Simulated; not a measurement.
# CH₂N (doublet): inputs that go wrong at distance N1–C2 = 1.237 Å

3 inputs are run for CH₂N (doublet) as typed; the log has to tell whether the result can be used and what must change.

The runs use an electronic-structure code, Gaussian basis; the settings change from run to run.

22 further runs of the same task are left out: 4 for a known fault of the program, 15 that didn't finish, 3 set aside as unsound or not needed.

## Step 1: What is computed

The geometry derives from a PBE0/def2-TZVP stationary point (not a proven minimum). One bond is set to the value named and the two fragments are kept rigid.

4 atoms, charge 0, spin multiplicity 2.

Atoms are counted from 1 here; the program's logs count them from 0.

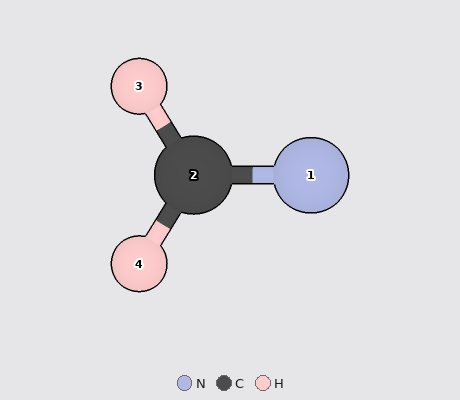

The geometry (nitrogen light blue, carbon dark grey, hydrogen pink); atoms are numbered from 1 in the order of the file.

## Step 2: Try 1

in.yaml reads:

```yaml
crystal:
  periodic: [false, false, false]
  atoms:
    - {symbol: N, position_ang: [0.000000, 0.000000, 0.660040]}
    - {symbol: C, position_ang: [0.000000, 0.000000, -0.576764]}
    - {symbol: H, position_ang: [0.000000, -0.937350, -1.149693]}
    - {symbol: H, position_ang: [0.000000, 0.937349, -1.149693]}
basis:
  gaussian: {orbitals: cc-pVDZ}
magnetization: {spin_polarized: false, initial_magnetization: 1}
correlation: {method: fic_mrcisd_q, electrons: all, active_space: {window: {electrons: 2, orbitals: 1}}}
```

The run is started by

```sh
dft run in.yaml --threads 1 --pin off --events-out ev --progress --plain --max-ram 2393MiB
```

What it wrote:

```text
Functional definition: HF
  name "HF"
  cite "Fock, Z. Phys. 61, 126 (1930) doi:10.1007/BF01340294"
  parent pbe
  exchange = exact_x
  correlation = 0
353 factors; integrals over basis functions are off by at most 1.1e-3 eV
mean field evaluation 1: about -2540.6104 eV, gradient 1.9e1 eV
mean field evaluation 2: about -2540.6122 eV, gradient 1.9e1 eV
mean field evaluation 4: about -2542.3128 eV, gradient 2.7e0 eV
mean field evaluation 8: about -2542.3762 eV, gradient 1.4e-4 eV
mean field -2542.37623760 eV, -93.4306034472 hartree, gradient 2.0e-6 eV, S^2 0.750000; 0 other end points of the search recorded, 0 dependent functions left out
reference -2542.37623760 eV, -93.4306034472 hartree; 8, 7 occupied and 30, 31 virtual orbitals, 353 factors
Error: 2 electrons in 1 orbitals form no window around the highest filled level of the reference
```

Run time: 0.15 s. Hardware: 1 thread of Intel Xeon 6975P-C, shared host.

**Diagnosis.** The run stopped with an error. The active window can't be built from these electrons and orbitals. Cure: choose counts that fit the spin, the electrons and the basis.

## Step 3: Try 2

in.yaml reads:

```yaml
crystal:
  periodic: [false, false, false]
  atoms:
    - {symbol: N, position_ang: [0.000000, 0.000000, 0.660040]}
    - {symbol: C, position_ang: [0.000000, 0.000000, -0.576764]}
    - {symbol: H, position_ang: [0.000000, -0.937350, -1.149693]}
    - {symbol: H, position_ang: [0.000000, 0.937349, -1.149693]}
basis:
  gaussian: {orbitals: "6-31++G**"}
magnetization: {spin_polarized: false, initial_magnetization: 1}
hamiltonian: {xc: r2scan}
correlation: {active_space: {window: {electrons: 3, orbitals: 3}}}
accuracy: high
```

The command is unchanged.

What it wrote:

```text
Error: invalid value for `correlation.active_space`: it starts from restricted Hartree–Fock orbitals; set hamiltonian.xc: hf without magnetization.spin_polarized
```

It took 0.03 s on 1 thread of Intel Xeon 6975P-C, shared host.

Diagnosis: The run was refused. An active space is asked on a functional's orbitals. To mend it, start from Hartree-Fock.

## Step 4: Try 3

in.yaml reads:

```yaml
crystal:
  periodic: [false, false, false]
  atoms:
    - {symbol: N, position_ang: [0.000000, 0.000000, 0.660040]}
    - {symbol: C, position_ang: [0.000000, 0.000000, -0.576764]}
    - {symbol: H, position_ang: [0.000000, -0.937350, -1.149693]}
    - {symbol: H, position_ang: [0.000000, 0.937349, -1.149693]}
basis:
  gaussian: {orbitals: 6-31G}
magnetization: {spin_polarized: false, initial_magnetization: 1}
correlation: {active_space: {window: {electrons: 3, orbitals: 3}, states: [{multiplicity: 3, weights: [1, 1, 1, 1, 1, 1, 1, 1, 1, 1, 1, 1, 1, 1, 1, 1, 1, 1, 1, 1, 1, 1, 1, 1, 1, 1, 1, 1, 1, 1]}]}}
```

The command is unchanged.

What it wrote:

```text
Functional definition: HF
  name "HF"
  cite "Fock, Z. Phys. 61, 126 (1930) doi:10.1007/BF01340294"
  parent pbe
  exchange = exact_x
  correlation = 0
515 factors; integrals over basis functions are off by at most 8.2e-8 eV
mean field evaluation 1: about -2539.1588 eV, gradient 2.0e1 eV
mean field evaluation 2: about -2539.1649 eV, gradient 2.0e1 eV
mean field evaluation 4: about -2540.9419 eV, gradient 2.3e0 eV
mean field evaluation 8: about -2540.9986 eV, gradient 1.4e-4 eV
mean field -2540.99863183 eV, -93.3799773689 hartree, gradient 2.8e-6 eV, S^2 0.750000; 0 other end points of the search recorded, 0 dependent functions left out
reference -2540.99863183 eV, -93.3799773689 hartree; 8, 7 occupied and 14, 15 virtual orbitals, 515 factors
Error: 3 electrons in 3 orbitals have no state of multiplicity 3
```

It took 0.18 s on 1 thread of Intel Xeon 6975P-C, shared host.

Diagnosis: The run stopped with an error. The list of states asked for (weights, spin or count) can't be met. Cure: mend what the message names.

## Step 5: How the runs ended

| try | level | ended | cause | time |
| --- | --- | --- | --- | --- |
| 1 | MRCISD+Q(2,1)/cc-pVDZ | stopped by an error | the active window can't be built from these electrons and orbitals | 0.15 s |
| 2 | CASSCF(3,3)/6-31++G** | refused | an active space is asked on a functional's orbitals | 0.03 s |
| 3 | CASSCF(3,3)/6-31G | stopped by an error | the list of states asked for (weights, spin or count) can't be met | 0.18 s |

2 stopped by an error, 1 refused.
